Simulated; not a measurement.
## Single-point calculation, with input and output: LaTe3 (part 1 of 2)

System: LaTe3 (Cmcm, 32 atoms in the cell).
Method: DFT r2SCAN, scalar-relativistic, plane waves, PAW, no spin polarisation.

The structure derives from a Materials Project entry. It belongs to a series of runs on one base structure; here: the perfect crystal in a cell of 32 atoms.

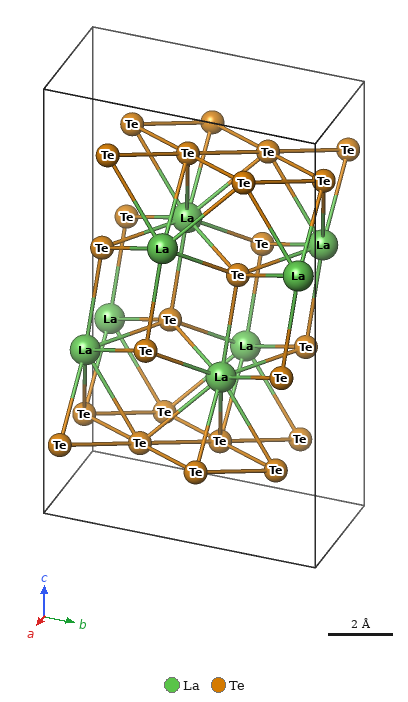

*The structure (ball-and-stick view of the cell of the calculation, seen slightly off an axis). An atom can appear more than once, as a periodic image.*

Near neighbours in the periodic cell (some may lie outside the picture): La has 9 Te at 3.27 to 3.45 Å; Te has 2 La at 3.45 Å and 4 Te at 3.13 Å; Te has 5 La at 3.27 to 3.39 Å.

### The input
```yaml
crystal:
  lattice:
    - [0.0, 0.0, -8.8532429068]
    - [8.8562333689, 0.0, 0.0]
    - [-2.2140583422, -13.6148255603, 0.0]
  atoms:
    - { symbol: La, position: [0.125, 0.0853072107, 0.3412288427] }
    - { symbol: La, position: [0.625, 0.0853072107, 0.3412288427] }
    - { symbol: La, position: [0.125, 0.5853072107, 0.3412288427] }
    - { symbol: La, position: [0.625, 0.5853072107, 0.3412288427] }
    - { symbol: La, position: [0.375, 0.4146927893, 0.6587711573] }
    - { symbol: La, position: [0.875, 0.4146927893, 0.6587711573] }
    - { symbol: La, position: [0.375, 0.9146927893, 0.6587711573] }
    - { symbol: La, position: [0.875, 0.9146927893, 0.6587711573] }
    - { symbol: Te, position: [0.125, 0.4632539462, 0.8530157846] }
    - { symbol: Te, position: [0.625, 0.4632539462, 0.8530157846] }
    - { symbol: Te, position: [0.125, 0.9632539462, 0.8530157846] }
    - { symbol: Te, position: [0.625, 0.9632539462, 0.8530157846] }
    - { symbol: Te, position: [0.375, 0.0367460538, 0.1469842154] }
    - { symbol: Te, position: [0.875, 0.0367460538, 0.1469842154] }
    - { symbol: Te, position: [0.375, 0.5367460538, 0.1469842154] }
    - { symbol: Te, position: [0.875, 0.5367460538, 0.1469842154] }
    - { symbol: Te, position: [0.125, 0.2867778141, 0.1471112563] }
    - { symbol: Te, position: [0.625, 0.2867778141, 0.1471112563] }
    - { symbol: Te, position: [0.125, 0.7867778141, 0.1471112563] }
    - { symbol: Te, position: [0.625, 0.7867778141, 0.1471112563] }
    - { symbol: Te, position: [0.375, 0.2132221859, 0.8528887437] }
    - { symbol: Te, position: [0.875, 0.2132221859, 0.8528887437] }
    - { symbol: Te, position: [0.375, 0.7132221859, 0.8528887437] }
    - { symbol: Te, position: [0.875, 0.7132221859, 0.8528887437] }
    - { symbol: Te, position: [0.125, 0.1474883644, 0.5899534575] }
    - { symbol: Te, position: [0.625, 0.1474883644, 0.5899534575] }
    - { symbol: Te, position: [0.125, 0.6474883644, 0.5899534575] }
    - { symbol: Te, position: [0.625, 0.6474883644, 0.5899534575] }
    - { symbol: Te, position: [0.375, 0.3525116356, 0.4100465425] }
    - { symbol: Te, position: [0.875, 0.3525116356, 0.4100465425] }
    - { symbol: Te, position: [0.375, 0.8525116356, 0.4100465425] }
    - { symbol: Te, position: [0.875, 0.8525116356, 0.4100465425] }
basis:
  ecutwfc: 500
  xc_grid: 3
kpoints:
  mp_grid: { grid: [3, 3, 2], shift: [0.0, 0.0, 0.5] }
hamiltonian:
  xc: r2scan
scf:
  occupations: { method: gaussian, width: 0.05 }
output:
  forces: true
  stress: true
  eigenvalues: true
  write_density: true
  write_potential: true
  elf: true
  volumetric_format: npy
```

Launch command:
```bash
dft run input.yaml --threads 8 --pin off --max-ram 14336MiB --backend cpu --events-out ev --progress --plain --runs-dir out
```

### What the program printed
```
Engine: dft, aarch64-unknown-linux-gnu
Pseudopotentials: kind: paw
Pseudopotential: La, paw, valence charge 11, recommended cutoff 500 eV (meta_gga), La.paw
Pseudopotential: Te, paw, valence charge 16, recommended cutoff 500 eV (meta_gga), Te.paw
Functional definition: r2SCAN
  parameter k0 = 0.174
  parameter k1 = 0.065
  parameter a1 = 4.9479
  exchange = r2scan_x(k0 = k0, k1 = k1, a1 = a1)
  correlation = r2scan_c
Crystal: 32 atoms, lattice volume = 1067.489 Å³
Basis set: ecut = 500 eV, 27027 PW (Γ), exchange–correlation on 216×216×324 points (27 copies of the dense FFT grid, shifted against one another)
Bands: 284, of which v1, the nominal top of the filled ones, is band 236 counted from 1 (235 counted from 0)
Symmetry: 16 space group operations
Space group: Cmcm (ITA 63), of the structure as read, at distance tolerance 1.0e-4 Å
k-points: 6 of 18
Non-local potential: La, projectors of the file, l = 0: 3, l = 1: 2, l = 2: 2, l = 3: 3
Non-local potential: Te, projectors of the file, l = 0: 2, l = 1: 2, l = 2: 2, l = 3: 2
PAW form: soft (Blöchl's): semilocal exchange-correlation on the pseudo side does not see the compensation charge
PAW frozen core: La, regenerated for the run's functional (the file was generated under x = pbe(κ = 0.804, μ = 0.2195149727645171), c = pbe(β = 0.06672455060314922))
PAW frozen core: Te, regenerated for the run's functional (the file was generated under x = pbe(κ = 0.804, μ = 0.2195149727645171), c = pbe(β = 0.06672455060314922))
PAW one-centre angular grid: La, 974 points (default); XC on 160 Gauss nodes
PAW one-centre angular grid: Te, 590 points (default); XC on 160 Gauss nodes
Initial density: superposition of atomic densities (neutral atoms: chi_scale 0, normalization atom), corrected by the library's trained network
Initial wavefunctions: pseudopotential atomic-orbital guess
Functional: x = r2scan, c = r2scan; τ floored in thin density (d = 2e-4 eV/Å³)
SCF iter   1: F=—  HF=-218032.509158 eV  |F-HF|=—  |Δ(HF+E_count)|=         —  Δρ=6.98e-3  dr2=1.27e0  dr2_τ=4.11e-2  ethr=1.77e-3  ⟨swp⟩=8.2  Hψ=6966  notcnv=0  defer=53
preconditioner: auto → LDOS  [metal: Δε(μ)=0.034 eV  Ē_g=10.106 eV  σ=0.050 eV  W_gap=0.35  n_scr=250 (ndim 8)  ℏωp=16.7 eV  f_vac=0.021  D(μ)=17.90/eV (n_scr^D=104)  β→1.0]
SCF iter   2: F=—  HF=-218033.026667 eV  |F-HF|=—  |Δ(HF+E_count)|=   5.18e-1  Δρ=5.24e-3  dr2=7.73e-1  dr2_τ=2.34e-2  ethr=2.68e-4  ⟨swp⟩=4.3  Hψ=2917  notcnv=0  defer=258
SCF iter   3: F=—  HF=-218032.837437 eV  |F-HF|=—  |Δ(HF+E_count)|=   1.89e-1  Δρ=1.08e-3  dr2=3.90e-2  dr2_τ=2.94e-4  ethr=1.64e-4  ⟨swp⟩=4.5  Hψ=2271  notcnv=0  defer=258
SCF iter   4: F=—  HF=-218032.835076 eV  |F-HF|=—  |Δ(HF+E_count)|=   2.36e-3  Δρ=3.98e-4  dr2=4.10e-3  dr2_τ=1.02e-4  ethr=8.27e-6  ⟨swp⟩=3.0  Hψ=2578  notcnv=0  defer=250
SCF iter   5: F=—  HF=-218032.834600 eV  |F-HF|=—  |Δ(HF+E_count)|=   4.76e-4  Δρ=1.22e-4  dr2=2.12e-4  dr2_τ=5.75e-6  ethr=8.68e-7  ⟨swp⟩=3.0  Hψ=2885  notcnv=0  defer=250
SCF iter   6: F=—  HF=-218032.834617 eV  |F-HF|=—  |Δ(HF+E_count)|=   1.67e-5  Δρ=4.06e-5  dr2=1.60e-5  dr2_τ=7.31e-7  ethr=4.49e-8  ⟨swp⟩=2.2  Hψ=2375  notcnv=0  defer=250
SCF iter   7: F=—  HF=-218032.834588 eV  |F-HF|=—  |Δ(HF+E_count)|=   2.85e-5  Δρ=1.43e-5  dr2=3.08e-6  dr2_τ=7.22e-8  ethr=3.39e-9  ⟨swp⟩=2.0  Hψ=2470  notcnv=0  defer=250
SCF iter   8: F=—  HF=-218032.834589 eV  |F-HF|=—  |Δ(HF+E_count)|=   1.00e-6  Δρ=5.77e-6  dr2=9.04e-7  dr2_τ=1.41e-8  ethr=6.53e-10  ⟨swp⟩=2.0  Hψ=2872  notcnv=0  defer=250
SCF iter   9: F=-218032.834589 eV  HF=-218032.834589 eV  |F-HF|=3.70e-8  |Δ(HF+E_count)|=   6.84e-9  Δρ=1.28e-6  dr2=6.13e-8  dr2_τ=8.37e-10  ethr=2.12e-11  ⟨swp⟩=18.3  Hψ=14279  notcnv=0
SCF 1 converged in 9 iterations: F = -218032.834589 eV  dr2 = 6.13e-8
  greatest PAW one-centre occupation: 0.997 electrons in one spin orbital (limit 2), on the Te atom at site 19 (counted from 0), in its partial waves of l = 2
```

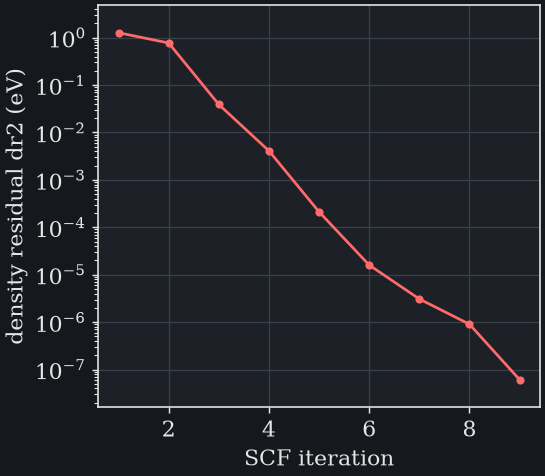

*Convergence of the self-consistent field: density residual dr2 against the SCF iteration.*

The residual falls at every step.

```
SCF converged after 9 iterations
Free energy (F): -218032.834589 eV
Harris-Foulkes:  -218032.834589 eV  (|F-HF|=3.70e-8)
Internal energy: -218032.812801 eV  (E = F + TS)
E sigma→0 (E₀):  -218032.823695 eV
Entropy (-TS):   -0.021788 eV (-0.681 meV/atom)
Fermi energy:    9.163440 eV
--- Per-component energies (eV) ---
  E_band       = -6730.937530
  E_kinetic    = 5852.004658
  E_local      = -33523.508745  (includes V_loc(G=0)·N_el)
  E_nonlocal   = -6689.661066
  E_hartree    = 20638.362071
  E_xc         = -3825.110317
  E_vxc        = -3963.508814  (∫ρ·V_xc dr)
  E_paw        = -155983.149256  (= ΣΔE_a)
  E_vpaw       = -9909.120721  (= ΣTr[D̂ρ^β])
  E_aug_tail   = -0.000855  (compensation charges beyond the density's cutoff)
  E_vtau       = 226.150981  (kinetic-family band-sum trace: ∫τ·v_τ [+ j·A + Jᵃ·Aᵃ] dr)
  E_ewald      = -44509.133922
  E_core_change = 7.384630  (= ΣΔE_core)
  E_smearing   = -0.021788  (= −TS)
  E_closure    = 0.000000  (closes the sum)
  Σ components = -218032.834589   (vs F -218032.834589, Δ=0.00e0)
--- Forces (eV/Å), atoms counted from 1 ---
  atom   1  La     0.00029774     0.06737067    -0.00000000
  atom   2  La     0.00029774     0.06737067     0.00000000
  atom   3  La     0.00029774     0.06737067    -0.00000000
  atom   4  La     0.00029774     0.06737067     0.00000000
  atom   5  La    -0.00029774    -0.06737067    -0.00000000
  atom   6  La    -0.00029774    -0.06737067     0.00000000
  atom   7  La    -0.00029774    -0.06737067    -0.00000000
  atom   8  La    -0.00029774    -0.06737067     0.00000000
  atom   9  Te     0.00054096     0.02240389     0.00000000
  atom  10  Te     0.00054096     0.02240389     0.00000000
  atom  11  Te     0.00054096     0.02240389     0.00000000
  atom  12  Te     0.00054096     0.02240389     0.00000000
  atom  13  Te    -0.00054096    -0.02240389    -0.00000000
  atom  14  Te    -0.00054096    -0.02240389     0.00000000
  atom  15  Te    -0.00054096    -0.02240389     0.00000000
  atom  16  Te    -0.00054096    -0.02240389     0.00000000
  atom  17  Te     0.00044620    -0.02813035     0.00000000
  atom  18  Te     0.00044620    -0.02813035     0.00000000
  atom  19  Te     0.00044620    -0.02813035     0.00000000
  atom  20  Te     0.00044620    -0.02813035     0.00000000
  atom  21  Te    -0.00044620     0.02813035     0.00000000
  atom  22  Te    -0.00044620     0.02813035     0.00000000
  atom  23  Te    -0.00044620     0.02813035    -0.00000000
  atom  24  Te    -0.00044620     0.02813035     0.00000000
  atom  25  Te     0.00019509     0.02588384     0.00000000
  atom  26  Te     0.00019509     0.02588384    -0.00000000
  atom  27  Te     0.00019509     0.02588384    -0.00000000
  atom  28  Te     0.00019509     0.02588384     0.00000000
  atom  29  Te    -0.00019509    -0.02588384    -0.00000000
  atom  30  Te    -0.00019509    -0.02588384    -0.00000000
  atom  31  Te    -0.00019509    -0.02588384     0.00000000
  atom  32  Te    -0.00019509    -0.02588384     0.00000000
  max |Σ_I F_I| component: 1.04e-17 eV/Å
--- Stress (GPa, compression-positive) ---
        0.089292      -0.000469      -0.000000
       -0.000470      -0.272585      -0.000000
        0.000000       0.000000       0.109804
  P = ⅓ Tr σ = -0.0245 GPa (-0.245 kbar)
--- Band table (eV; the first three rows and the last of 6) ---
  k-point 0: bands = ["-28.5711", "-28.5711", "-28.5337", "-28.5337", "-28.5132", "-28.5132", "-28.5126", "-28.5126", "-28.5097", "-28.5097", ... 74 levels left out ..., "-27.3090", "-27.3090", "-27.3090", "-27.3071", "-27.2935", "-27.2921", "-27.2919", "-27.2919", "-27.2919", "-27.2919", "-27.2909", "-27.2909", "-27.2857", "-27.2838", "-27.2838", "-27.2834", "-27.2834", "-27.2834", "-27.2834", "-27.2832", "-27.2831", "-27.2830", "-27.2830", "-27.2828", "-27.2823", "-27.2823", "-27.2822", "-27.2822", "-27.2815",
      "-27.2815", "-27.2814", "-27.2814", "-27.2801", "-27.2800", "-27.2800", "-27.2800", "-24.3607", "-24.3569", "-24.3483", "-24.3483", "-24.3482", "-24.3482", "-24.3353", "-24.3353", "-7.8741", "-7.8741", "-7.8735", "-7.8735", "-7.8281", "-7.7687", "-7.7687", "-7.7523", "-7.7523", "-7.7413", "-7.7110", "-7.7109", "-7.7109", "-7.7108", "-7.6703", "-7.6703", "-7.5808", "-7.5806", "-7.5706", "-7.5704", "-7.5381", "-7.5381", "-7.5377", "-7.5377", "-3.8695",
      "-3.7204", "-2.2533", "-2.2472", "-2.2472", "-2.2415", "-2.1323", "-2.1246", "-2.1246", "-2.1192", "-1.7310", "-1.7187", "-1.7187", "-1.7168", "-1.7168", "-1.2142", "-1.2142", "-1.1022", "-0.9427", "-0.9420", "-0.9420", "-0.9420", "0.5550", "0.5551", "3.6357", "3.6357", "3.8531", "3.8531", "5.2051", "5.3072", "5.3106", "5.4418", "5.4453", "5.6522", "5.7000", "5.7000", "5.7603", "5.9218", "6.1432", "6.1432", "6.4889",
      "6.6750", "6.6750", "6.8027", "6.9675", "7.0799", "7.0895", "7.0895", "7.1098", "7.2443", "7.2627", "7.2999", "7.2999", "7.3338", "7.3338", "7.3638", "7.4118", "7.4118", "7.5006", "7.5006", "7.5413", "7.5413", "7.5564", "7.5591", "7.7130", "7.7320", "7.8119", "7.8364", "7.8364", "7.8738", "7.8738", "7.9321", "7.9689", "7.9689", "8.0310", "8.0857", "8.1796", "8.1920", "8.1920", "8.5240", "8.5848",
      "8.6216", "8.6355", "8.6355", "8.6728", "8.7719", "8.7850", "8.7870", "10.7176", "11.1222", "11.4680", "11.5226", "11.5357", "11.5963", "11.6128", "11.6330", "11.6766", "11.6766", "11.6919", "11.6920", "11.6922", "11.6922", "11.7715", "11.7852", "11.7852", "11.8124", "11.8453", "11.8480", "11.8480", "11.8486", "11.8486", "11.8502", "11.8579", "11.8579", "11.8652", "11.8811", "11.8883", "11.8883", "11.9037", "11.9081", "11.9081",
      "11.9149", "11.9400", "11.9443", "11.9458", "11.9458", "11.9479", "11.9479", "11.9500", "11.9522", "11.9522", "11.9628"]
```

The r2SCAN single point behind this (32 atoms in its input) took 71 s of wall time on 8 threads of Arm Neoverse V1, with a peak memory of 11 GiB. The host was shared, so the time is rough. The program was a development build.
